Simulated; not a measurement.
**Run report: C2HBCl, single-point calculation**

The run: single-point calculation of C2HBCl, multiplicity 2. Method and program: UKS PBE0-D4/def2-TZVPP.

The geometry comes from this level: PBE0-D4/def2-TZVP.

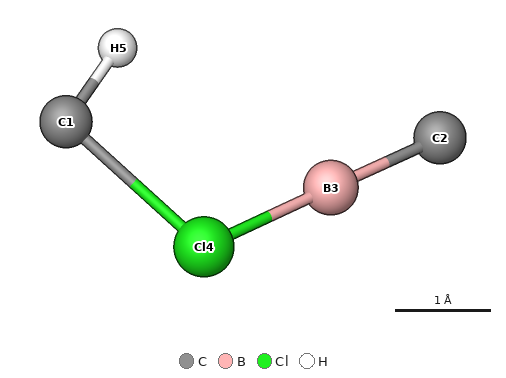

Fig. 1: The structure (ball-and-stick view, seen at a tilt; atoms are numbered from 1 in the order of the input). Bond lengths as drawn: B–C 1.45 Å, B–Cl 1.70 Å, C–Cl 1.96 Å and C–H 1.12 Å.

### Input
```yaml
crystal:
  periodic: [false, false, false]
  atoms:
    - {symbol: C, position_ang: [1.804733, 0.295011, 0.295928]}
    - {symbol: C, position_ang: [-2.278662, -0.700938, 0.024175]}
    - {symbol: B, position_ang: [-1.075926, -0.002347, -0.386627]}
    - {symbol: Cl, position_ang: [0.323567, 0.820295, -0.876455]}
    - {symbol: H, position_ang: [1.226288, -0.412030, 0.942967]}
basis:
  gaussian: {orbitals: def2-TZVPP}
magnetization: {spin_polarized: true, initial_magnetization: 1}
hamiltonian: {xc: pbe0, dispersion: d4}
output: {orbitals: {seedname: orbitals}}
```

Hardware: 2 threads of Arm Neoverse V1, 23 GiB of memory available, shared host.

Run as:
```bash
dft run in.yaml --threads 2 --pin off --events-out ev --progress --plain --max-ram 4352MiB
```

### The program's output
```
Functional definition: PBE0
  name "PBE0"
  cite "Adamo & Barone, J. Chem. Phys. 110, 6158 (1999) doi:10.1063/1.478522"
  cite "Perdew, Burke & Ernzerhof, Phys. Rev. Lett. 77, 3865 (1996) doi:10.1103/PhysRevLett.77.3865"
  parent pbe
  parameter a = 0.25
  parameter kappa = 0.804
  parameter beta = 0.06672455060314922
  exchange = (1 - a)*pbe_x(kappa = kappa, mu = beta*pi^2/3) + a*exact_x
  correlation = pbe_c(beta = beta)
913 factors; their error is unknown
mean field evaluation 1: about -15260.6542 eV, gradient 3.9e1 eV
mean field evaluation 2: about -15135.9004 eV, gradient 1.1e2 eV
mean field evaluation 4: about -15250.4032 eV, gradient 4.8e1 eV
mean field evaluation 8: about -15270.8824 eV, gradient 1.7e0 eV
mean field evaluation 16: about -15271.5061 eV, gradient 7.0e-1 eV
mean field evaluation 32: about -15271.7119 eV, gradient 7.3e-6 eV
mean field evaluation 64: about -15271.9157 eV, gradient 1.4e-5 eV
mean field evaluation 96: about -15271.7119 eV, gradient 3.6e-4 eV
mean field evaluation 128: about -15271.8819 eV, gradient 1.8e0 eV
mean field -15271.91570415 eV, -561.2325504514 hartree, gradient 7.7e-6 eV, S^2 1.708588; 11 other end points of the search recorded, 0 dependent functions left out
reference -15271.91573507 eV, -561.2325515876 hartree; 18, 17 occupied and 131, 132 virtual orbitals, 913 factors
Total energy: -15272.00741662 eV, -561.2359208225 hartree
```

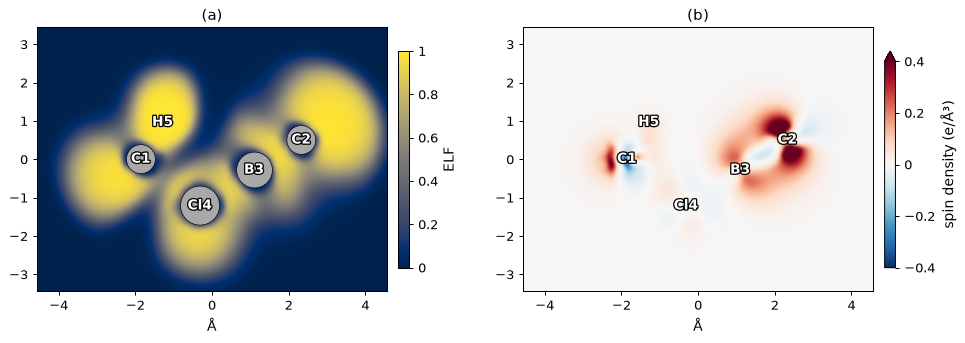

Fig. 2: (a) ELF; (b) spin density on the molecular plane. Grey discs, where drawn, cover atomic cores. The section cuts through C, B, Cl and H sites. C–B (1.45 Å): the ELF peaks at about 0.95 between the atoms, which marks a covalent bond. C–H (1.12 Å): the ELF climbs to about 1 towards the hydrogen, as it does in any bond to H; a covalent bond by its length. The unpaired spin (1 electron) lies mostly on C2 (about 1.1) and B3 (about 0.7), in electrons by Hirshfeld's partition, with opposite, polarisation-induced spin on C1.

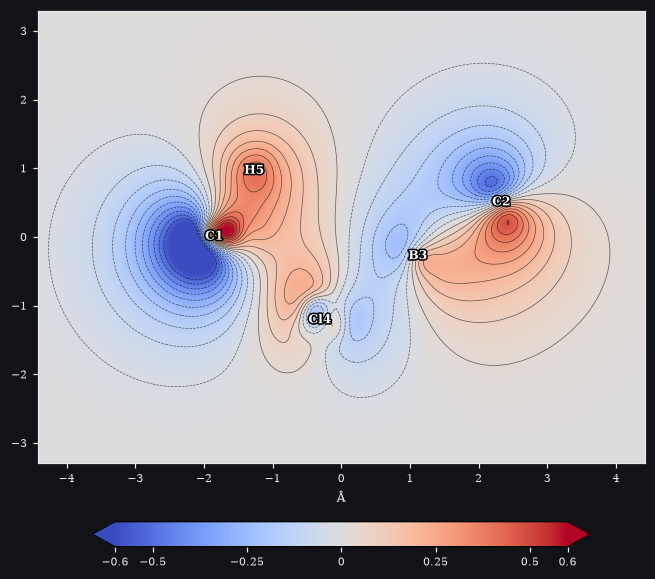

Fig. 3: The HOMO (α) on the molecular plane (values in Å⁻³ᐟ²; the overall sign is arbitrary). It lies mainly on C1 (60 %), C2 (20 %) and B3 (10 %); it is symmetric in the molecular plane (σ or in-plane lone-pair type). Its energy is −7.77 eV.

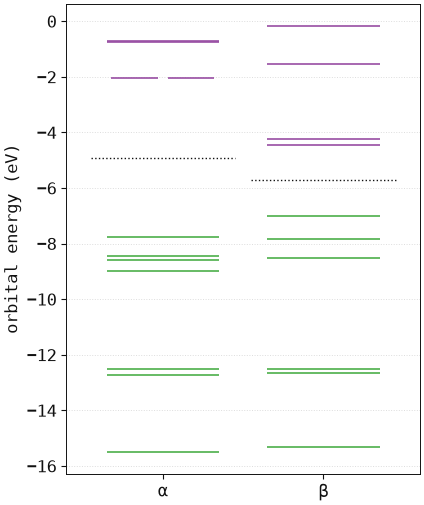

Fig. 4: Orbital energies near the frontier for α and β spins; the dotted line parts filled from empty levels, and levels within 0.02 eV of each other stand side by side. α: highest filled −7.77 eV, lowest empty −2.05 eV, 5.72 eV apart; β: highest filled −7.00 eV, lowest empty −4.45 eV, 2.55 eV apart.

### Results in brief

```csv
quantity,value
outcome,converged
total energy,−15272.0074 eV
mean-field energy,−15271.9157 eV
dispersion energy,−0.0917 eV
⟨S²⟩,1.709
SCF solution under orbital rotations,stable
HOMO (either spin),−7.00 eV
LUMO (either spin),−4.45 eV
wall time,28 s (CPU time 55 s)
peak memory,0.46 GiB
```

### Notes

⟨S²⟩ is 1.71 against 0.75 for a pure state: the solution is spin-contaminated.
